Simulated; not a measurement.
# CsH: infrared lines

CsH (space group Fm3̄m, No. 225), a = 6.254 Å. Zone-centre modes computed with PBEsol by linear response, at the computed lattice constants. Each line is drawn with a width of 6 cm⁻¹, chosen for the plot; the lines are those of transverse modes, and the longitudinal ones of polar modes lie higher.

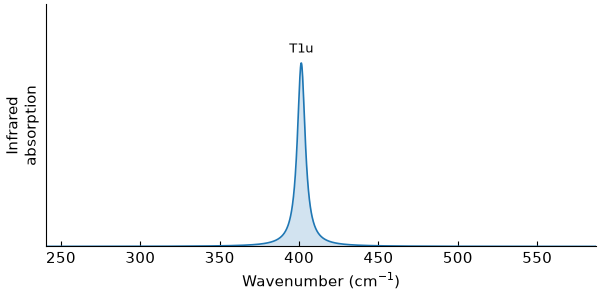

With two atoms in the primitive cell there are 3 optical modes. The two transverse ones lie at 401.4 cm⁻¹; the longitudinal one is lifted by its electric field. The crystal has a centre of inversion, so no mode shows in both spectra. The vibrations raise the dielectric constant from 3.29 (electrons alone) to 9.70. By the Lyddane–Sachs–Teller relation the longitudinal partner of the single infrared mode then lies at 689 cm⁻¹.

Cost of the run (DFPT phonons and Raman tensors, PBEsol, CsH, 2 atoms, k-mesh 8×8×8, cutoff 420 eV): 43 s of wall time on 4 threads of Arm Neoverse V1, shared host.
